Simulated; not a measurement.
## Geometry relaxation of Ca

System: Ca (2 atoms in the cell).
Method: DFT PBEsol, scalar-relativistic, plane waves, PAW, no spin polarisation.

The structure derives from an entry of the Crystallography Open Database. Figures and captions count atoms from 1; the log counts them from 0 in places.

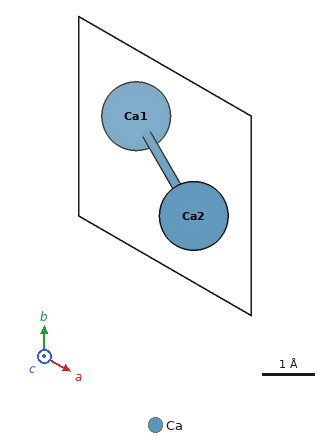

Figure 1. The starting structure (ball-and-stick view of the cell of the calculation, along the c axis; atoms are numbered from 1 in the order of the input).

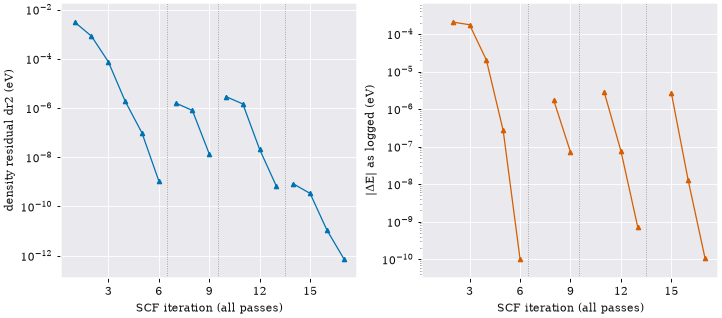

Figure 2. Convergence of the self-consistent field: density residual dr2 and size of the energy change against the SCF iteration. The dotted lines part the SCF passes of the relaxation: geometry steps, rejected trials and re-solves on a re-selected basis. The passes take 6, 3, 4 and 4 iterations.

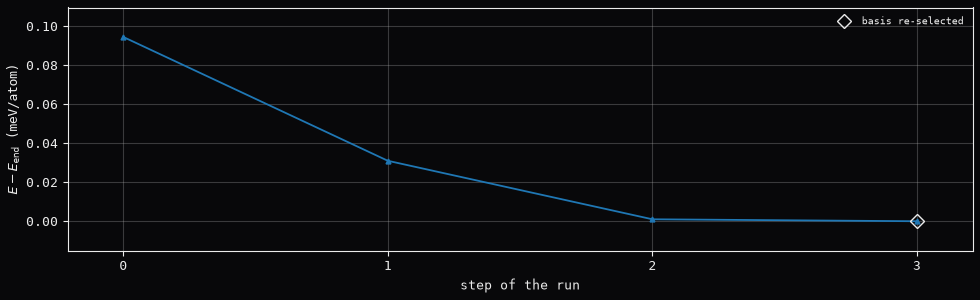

Figure 3. Progress of the relaxation, step by step (the first geometry is step 0 here and step 1 in the log). Over 2 geometry steps the energy falls by 0.1 meV per atom. All forces vanish by symmetry, so only the cell relaxes. Pressure: 0.04 GPa at the start and 0.00 GPa at the end. The atoms keep their places relative to the cell (all moves are under 0.005 Å). The volume changes by +0.2 %, with a = b 3.854 → 3.864 Å (+0.3 %), c 6.340 → 6.322 Å (−0.3 %). Among the contacts that change: Ca1–Ca1 3.854 → 3.864 Å, Ca1–Ca2 3.873 → 3.869 Å. The space group stays P6_3/mmc (No. 194). A last SCF at the same geometry on a re-selected plane-wave basis shifts the energy by next to nothing (0.0 meV per atom). (Atoms are counted from 1 in the order of the input.)

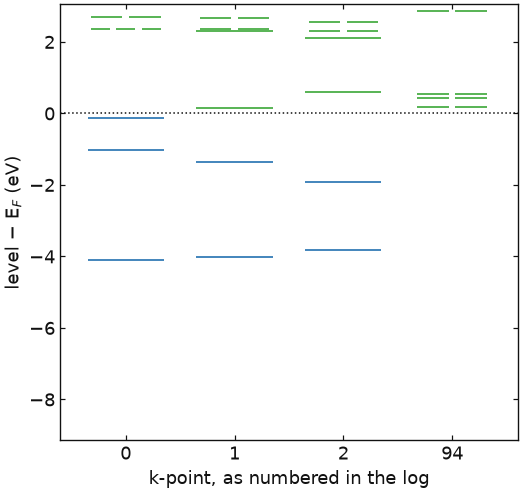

Figure 4. Kohn–Sham levels near the Fermi level (dotted) at the few k-points that the log prints; levels within 0.02 eV of each other stand side by side. The system is metallic on the full mesh.

The input and output of the run follow.

### The input
```yaml
crystal:
  lattice:
    - [3.8536567503, 0.0, 0.0]
    - [-1.9268283752, 3.3373646432, 0.0]
    - [0.0, 0.0, 6.3401854547]
  atoms:
    - { symbol: Ca, position: [0.3333333333, 0.6666666667, 0.25] }
    - { symbol: Ca, position: [0.6666666667, 0.3333333333, 0.75] }
basis:
  ecutwfc: 420
kpoints:
  mp_grid: { grid: [12, 12, 8] }
hamiltonian:
  xc: pbesol
scf:
  occupations: { method: fermi_dirac, width: 0.15 }
output:
  forces: true
  stress: true
  eigenvalues: true
relax:
  adjacent_minimum: "off"
  f_tol: 0.001
  max_steps: 60
  cell: { stress_tol: 0.01 }
```

Command:
```bash
dft run input.yaml --threads 1 --pin off --max-ram 2560MiB --backend cpu --events-out ev --progress --plain --runs-dir out
```

### Log
```
Engine: dft, aarch64-unknown-linux-gnu
Pseudopotentials: kind: paw
Pseudopotential: Ca, paw, valence charge 10, recommended cutoff 420 eV (normal), Ca.paw
Functional definition: PBEsol
  exchange = pbesol_x
  correlation = pbesol_c
Crystal: 2 atoms, lattice volume = 81.541 Å³
Basis set: ecut = 420 eV, 1617 PW (Γ), exchange–correlation on 54×54×90 points (8 copies of the dense FFT grid, shifted against one another)
Bands: 14, of which v1, the nominal top of the filled ones, is band 10 counted from 1 (9 counted from 0)
Symmetry: 24 space group operations
Space group: P63/mmc (ITA 194), of the structure as read, at distance tolerance 4.3e-5 Å
k-points: 95 of 1152
Non-local potential: Ca, projectors of the file, l = 0: 3, l = 1: 2, l = 2: 2
PAW form: soft (Blöchl's): semilocal exchange-correlation on the pseudo side does not see the compensation charge
PAW frozen core: Ca, regenerated for the run's functional, and the local potential with it (the file was generated under x = pbe(κ = 0.804, μ = 0.2195149727645171), c = pbe(β = 0.06672455060314922))
PAW one-centre angular grid: Ca, 110 points (default); XC on 64 Gauss nodes
Initial density: superposition of atomic densities (neutral atoms: chi_scale 0, normalization atom), corrected by the library's trained network
Initial wavefunctions: pseudopotential atomic-orbital guess
Functional: x = pbesol(κ = 0.804, μ = 0.12345679012345678), c = pbesol(β = 0.046)
SCF iter   1: F=—  HF=-3587.552175 eV  |F-HF|=—  |Δ(HF+E_count)|=         —  Δρ=1.99e-3  dr2=3.09e-3  ethr=1.77e-3  ⟨swp⟩=7.0  Hψ=18942  notcnv=0
automatic band count: the SCF goes on with 18 bands, as 14 were too few: the levels above may hold too much charge
preconditioner: auto → Kerker (q_TF=auto, 2.159 Å⁻¹)  [metal: Δε(μ)=0.010 eV  Ē_g=3.648 eV  σ=0.150 eV  W_gap=0.02  n_scr=22 (ndim 8)  ℏωp=8.2 eV  f_vac=0.000  D(μ)=2.54/eV (n_scr^D=22)]
SCF iter   2: F=—  HF=-3587.551968 eV  |F-HF|=—  |Δ(HF+E_count)|=   2.07e-4  Δρ=9.65e-4  dr2=8.28e-4  ethr=1.54e-5  ⟨swp⟩=2.3  Hψ=3264  notcnv=0
SCF iter   3: F=—  HF=-3587.551792 eV  |F-HF|=—  |Δ(HF+E_count)|=   1.76e-4  Δρ=2.20e-4  dr2=7.59e-5  ethr=4.14e-6  ⟨swp⟩=2.8  Hψ=3010  notcnv=0
SCF iter   4: F=—  HF=-3587.551772 eV  |F-HF|=—  |Δ(HF+E_count)|=   2.03e-5  Δρ=4.75e-5  dr2=1.91e-6  ethr=3.80e-7  ⟨swp⟩=2.0  Hψ=1884  notcnv=0
iter 5 did not close the SCF: its close was put off for the readings that it lacked (scf_convergence_deferred on its scf_iter line)
SCF iter   5: F=-3587.551771 eV  HF=-3587.551772 eV  |F-HF|=5.72e-9  |Δ(HF+E_count)|=   2.69e-7  Δρ=1.00e-5  dr2=9.81e-8  ethr=9.55e-9  ⟨swp⟩=2.2  Hψ=2740  notcnv=0
SCF iter   6: F=-3587.551772 eV  HF=-3587.551772 eV  |F-HF|=7.12e-10  |Δ(HF+E_count)|=  1.04e-10  Δρ=1.27e-6  dr2=1.11e-9  ethr=4.91e-10  ⟨swp⟩=3.0  Hψ=5257  notcnv=0
SCF 1 converged in 6 iterations: F = -3587.551772 eV  dr2 = 1.11e-9
  greatest PAW one-centre occupation: 0.996 electrons in one spin orbital (limit 2), on the Ca atom at site 1 (counted from 0), in its partial waves of l = 0
relax step   1: F+E_penalty+E_count = -3587.55177151 eV  Δ(F+E_penalty+E_count) = +0.000e0 eV  max|allowed force component| = 1.272e-17 eV/Å  Δτ_max = 0.0000 Å  P = +0.039 GPa  Ω = 81.541 Å³  (6 SCF iters, dr2 threshold 1.00e-7 eV, accepted)
Crystal: 2 atoms, lattice volume = 81.628 Å³
Bands: 18, of which v1, the nominal top of the filled ones, is band 10 counted from 1 (9 counted from 0)
Initial density: handed on by an earlier stage of this run
Initial wavefunctions: those handed on with the density
iter 1 solved again at ethr=4.89e-8 eV; its pass at ethr=3.10e-3 eV (dr2=9.78e-6 eV) is discarded
SCF iter   1: F=—  HF=-3587.551901 eV  |F-HF|=—  |Δ(HF+E_count)|=         —  Δρ=4.27e-5  dr2=1.60e-6  ethr=4.89e-8  ⟨swp⟩=3.5  Hψ=10969  notcnv=0
preconditioner: auto → Kerker (q_TF=auto, 2.158 Å⁻¹)  [metal: Δε(μ)=0.019 eV  Ē_g=3.624 eV  σ=0.150 eV  W_gap=0.03  n_scr=22 (ndim 8)  ℏωp=8.2 eV  f_vac=0.000  D(μ)=2.57/eV (n_scr^D=22)]
SCF iter   2: F=—  HF=-3587.551899 eV  |F-HF|=—  |Δ(HF+E_count)|=   1.74e-6  Δρ=2.82e-5  dr2=7.96e-7  ethr=8.01e-9  ⟨swp⟩=1.0  Hψ=1710  notcnv=0
SCF iter   3: F=-3587.551899 eV  HF=-3587.551899 eV  |F-HF|=1.98e-9  |Δ(HF+E_count)|=   7.23e-8  Δρ=4.03e-6  dr2=1.38e-8  ethr=1.22e-10  ⟨swp⟩=3.2  Hψ=5874  notcnv=0
SCF 2 converged in 3 iterations: F = -3587.551899 eV  dr2 = 1.38e-8
relax step   2: F+E_penalty+E_count = -3587.55189921 eV  Δ(F+E_penalty+E_count) = -1.277e-4 eV  max|allowed force component| = 1.272e-17 eV/Å  Δτ_max = 0.0000 Å  P = +0.021 GPa  Ω = 81.628 Å³  energy of the carried Pulay correction = -4.537e-7 eV  (3 SCF iters, dr2 threshold 2.44e-8 eV, accepted)
Crystal: 2 atoms, lattice volume = 81.729 Å³
iter 1 solved again at ethr=8.79e-8 eV; its pass at ethr=3.10e-3 eV (dr2=1.76e-5 eV) is discarded
SCF iter   1: F=—  HF=-3587.551962 eV  |F-HF|=—  |Δ(HF+E_count)|=         —  Δρ=5.47e-5  dr2=2.90e-6  ethr=8.79e-8  ⟨swp⟩=3.4  Hψ=11016  notcnv=0
preconditioner: auto → Kerker (q_TF=auto, 2.158 Å⁻¹)  [metal: Δε(μ)=0.033 eV  Ē_g=3.622 eV  σ=0.150 eV  W_gap=0.05  n_scr=22 (ndim 8)  ℏωp=8.2 eV  f_vac=0.000  D(μ)=2.57/eV (n_scr^D=22)]
SCF iter   2: F=—  HF=-3587.551959 eV  |F-HF|=—  |Δ(HF+E_count)|=   2.91e-6  Δρ=3.66e-5  dr2=1.46e-6  ethr=1.45e-8  ⟨swp⟩=1.0  Hψ=1710  notcnv=0
SCF iter   3: F=—  HF=-3587.551959 eV  |F-HF|=—  |Δ(HF+E_count)|=   7.66e-8  Δρ=5.23e-6  dr2=2.07e-8  ethr=7.30e-9  ⟨swp⟩=1.1  Hψ=1731  notcnv=0
SCF iter   4: F=-3587.551959 eV  HF=-3587.551959 eV  |F-HF|=6.46e-11  |Δ(HF+E_count)|=  7.26e-10  Δρ=8.15e-7  dr2=6.54e-10  ethr=3.81e-11  ⟨swp⟩=4.0  Hψ=4776  notcnv=0
SCF 3 converged in 4 iterations: F = -3587.551959 eV  dr2 = 6.54e-10
relax step   3: F+E_penalty+E_count = -3587.55195948 eV  Δ(F+E_penalty+E_count) = -6.027e-5 eV  max|allowed force component| = 1.388e-17 eV/Å  Δτ_max = 0.0000 Å  P = +0.001 GPa  Ω = 81.729 Å³  energy of the carried Pulay correction = -9.841e-7 eV  (4 SCF iters, dr2 threshold 7.62e-9 eV, accepted)
Initial wavefunctions: pseudopotential atomic-orbital guess (no wavefunctions were taken with the density)
iter 1 solved again at ethr=4.77e-8 eV; its pass at ethr=3.10e-3 eV (dr2=9.54e-6 eV) is discarded
SCF iter   1: F=—  HF=-3587.551963 eV  |F-HF|=—  |Δ(HF+E_count)|=         —  Δρ=3.36e-6  dr2=8.32e-10  ethr=4.77e-8  ⟨swp⟩=3.9  Hψ=15549  notcnv=0
eigensolver tolerance schedule: the retry pair's looser diagonalisation over-reported the residual by 11467.07 of it (diagonalisation noise at 0.21 of the residual, at the tolerance the schedule requests for it); recorded, not acted on — ethr = c·dr2/N_el stays at c = 1.0e-1
SCF iter   2: F=—  HF=-3587.551961 eV  |F-HF|=—  |Δ(HF+E_count)|=   2.67e-6  Δρ=1.73e-6  dr2=3.38e-10  ethr=4.16e-12  ⟨swp⟩=2.3  Hψ=2785  notcnv=0
SCF iter   3: F=—  HF=-3587.551961 eV  |F-HF|=—  |Δ(HF+E_count)|=   1.27e-8  Δρ=1.74e-7  dr2=1.10e-11  ethr=1.69e-12  ⟨swp⟩=2.7  Hψ=2546  notcnv=0
SCF iter   4: F=-3587.551961 eV  HF=-3587.551961 eV  |F-HF|=1.36e-12  |Δ(HF+E_count)|=  1.08e-10  Δρ=2.58e-8  dr2=7.61e-13  ethr=1.00e-12  ⟨swp⟩=3.7  Hψ=6642  notcnv=0
SCF 4 converged in 4 iterations: F = -3587.551961 eV  dr2 = 7.61e-13
relax step   4: F+E_penalty+E_count = -3587.55196059 eV  Δ(F+E_penalty+E_count) = -1.101e-6 eV  max|allowed force component| = 1.503e-17 eV/Å  Δτ_max = 0.0000 Å  P = +0.001 GPa  Ω = 81.729 Å³  stress off target by 1.06e-3 GPa  SCF on the basis re-selected at this cell (its energy is not comparable with the rows above)  (4 SCF iters)
basis re-selected at this cell: Δ(F+E_penalty+E_count) = -1.101e-6 eV, ΔP = +0.000 GPa vs the last step (what re-selecting the basis moved, of the pressure what is left beyond the Pulay correction that the steps carried, after the strain that the cell walked since its last selection, with what the two solves' SCF thresholds leave and, on support functions, any second-order correction that the steps lacked; it is no measure of the basis error at this ecutwfc). This SCF's stress stands 1.06e-3 GPa from its target on what of the cell is left free (relax.cell.stress_tol is 1.00e-2 GPa) and its largest allowed force component is 1.50e-17 eV/Å (relax.f_tol is 1.00e-3 eV/Å): within both
SCF converged after 4 iterations
Free energy (F): -3587.551961 eV
Harris-Foulkes:  -3587.551961 eV  (|F-HF|=1.36e-12)
Internal energy: -3587.356810 eV  (E = F + TS)
E sigma→0 (E₀):  -3587.454385 eV
Entropy (-TS):   -0.195150 eV (-97.575 meV/atom)
Fermi energy:    5.100946 eV
--- Per-component energies (eV) ---
  E_band       = -343.774755
  E_kinetic    = 551.223964
  E_local      = -1679.336268  (includes V_loc(G=0)·N_el)
  E_nonlocal   = 129.474879
  E_hartree    = 560.502402
  E_xc         = -268.581901
  E_vxc        = -336.515302  (∫ρ·V_xc dr)
  E_paw        = -1673.456153  (= ΣΔE_a)
  E_vpaw       = -129.626797  (= ΣTr[D̂ρ^β])
  E_aug_tail   = -0.000011  (compensation charges beyond the density's cutoff)
  E_ewald      = -1207.421310
  E_core_change = 0.237589  (= ΣΔE_core)
  E_smearing   = -0.195150  (= −TS)
  E_closure    = -0.000000  (closes the sum)
  Σ components = -3587.551961   (vs F -3587.551961, Δ=0.00e0)
--- Forces (eV/Å), atoms counted from 1 ---
  atom   1  Ca     0.00000000     0.00000000    -0.00000000
  atom   2  Ca    -0.00000000    -0.00000000     0.00000000
  max |Σ_I F_I| component: 2.31e-18 eV/Å
--- Stress (GPa, compression-positive) ---
        0.001058      -0.000000      -0.000000
       -0.000000       0.001058      -0.000000
       -0.000000      -0.000000       0.000335
  P = ⅓ Tr σ = 0.0008 GPa (0.008 kbar)
--- Band table (eV; the first three rows and the last of 95) ---
  k-point 0: bands = ["-36.6413", "-36.6253", "-17.7868", "-17.6560", "-17.6560", "-17.6345", "-17.6345", "-17.6291", "1.0103", "4.0771", "4.9573", "7.4582", "7.4708", "7.4708", "7.7950", "7.7950", "8.2046", "8.2046"]
  k-point 1: bands = ["-36.6407", "-36.6259", "-17.7809", "-17.6552", "-17.6552", "-17.6353", "-17.6353", "-17.6352", "1.0789", "3.7442", "5.2437", "7.3917", "7.4491", "7.4491", "7.7549", "7.7549", "8.2787", "8.2787"]
  k-point 2: bands = ["-36.6390", "-36.6277", "-17.7641", "-17.6529", "-17.6529", "-17.6526", "-17.6377", "-17.6377", "1.2820", "3.1678", "5.7013", "7.2009", "7.4163", "7.4163", "7.6575", "7.6575", "8.4608", "8.4608"]
  k-point 94: bands = ["-36.6211", "-36.6211", "-17.7590", "-17.7590", "-17.7295", "-17.7295", "-17.6605", "-17.6605", "5.2714", "5.2714", "5.5347", "5.5347", "5.6299", "5.6299", "7.9660", "7.9660", "9.0799", "9.0799"]
--- Relaxed structure (3 steps of the walk, 3 accepted, 1 SCFs on fresh bases) ---
  F+E_penalty+E_count = -3587.55196059 eV   max|allowed force component| = 1.503e-17 eV/Å   (the final SCF, on the basis selected at the relaxed cell)
  cell:  # Å, volume = 81.7291 Å³
    - [3.863586468071816, 2.894195130547738e-11, 1.372850078585003e-31]
    - [-1.9317932340609725, 3.345964031053517, 1.656729295650508e-20]
    - [-9.902558917480664e-33, 3.147384869694927e-20, 6.32214775075927]
  atoms:
    - { symbol: Ca, position: [0.3333333333333333, 0.6666666666666666, 0.25] }
    - { symbol: Ca, position: [0.6666666666666666, 0.33333333333333337, 0.75] }
```

### Trajectory as extended XYZ (Å, eV, eV/Å), 4 frames, from step=1 to step=4
```
2
Lattice="3.8537 0.0000 0.0000 -1.9268 3.3374 0.0000 0.0000 0.0000 6.3402" Properties=species:S:1:pos:R:3:forces:R:3 step=1 energy=-3587.55177 pressure_GPa=0.04
Ca    0.0000    2.2249    1.5850    0.0000   0.0000   0.0000
Ca    1.9268    1.1125    4.7551    0.0000   0.0000   0.0000
2
Lattice="3.8580 0.0000 0.0000 -1.9290 3.3411 0.0000 0.0000 0.0000 6.3326" Properties=species:S:1:pos:R:3:forces:R:3 step=2 energy=-3587.55190 pressure_GPa=0.02
Ca    0.0000    2.2274    1.5831    0.0000   0.0000   0.0000
Ca    1.9290    1.1137    4.7494    0.0000   0.0000   0.0000
2
Lattice="3.8636 0.0000 0.0000 -1.9318 3.3460 0.0000 0.0000 0.0000 6.3221" Properties=species:S:1:pos:R:3:forces:R:3 step=3 energy=-3587.55196 pressure_GPa=0.00
Ca    0.0000    2.2306    1.5805    0.0000   0.0000   0.0000
Ca    1.9318    1.1153    4.7416    0.0000   0.0000   0.0000
2
Lattice="3.8636 0.0000 0.0000 -1.9318 3.3460 0.0000 0.0000 0.0000 6.3221" Properties=species:S:1:pos:R:3:forces:R:3 step=4 energy=-3587.55196 pressure_GPa=0.00
Ca    0.0000    2.2306    1.5805    0.0000   0.0000   0.0000
Ca    1.9318    1.1153    4.7416    0.0000   0.0000   0.0000
```

### Key numbers

| quantity | value |
| --- | --- |
| outcome | converged |
| space group (tolerance 0.01 Å) | P6₃/mmc (194) |
| electrons treated | 20 |
| free energy | −3587.5520 eV |
| Fermi energy | 5.101 eV |
| gap on the k-point mesh | none (metallic) |
| pressure | 0.00 GPa |
| final volume | 81.73 Å³ |
| largest force (length of the vector) at the end | under 0.001 eV/Å |
| final cell | a = 3.864 Å, b = 3.864 Å, c = 6.322 Å, α = 90.00°, β = 90.00°, γ = 120.00° |
| hardware | 1 thread of Arm Neoverse N1, 16 GiB of memory available, shared host |
| wall time | 43 s |
| peak memory | 0.41 GiB |

### Notes

Results for this metal are sensitive to the k-point mesh.
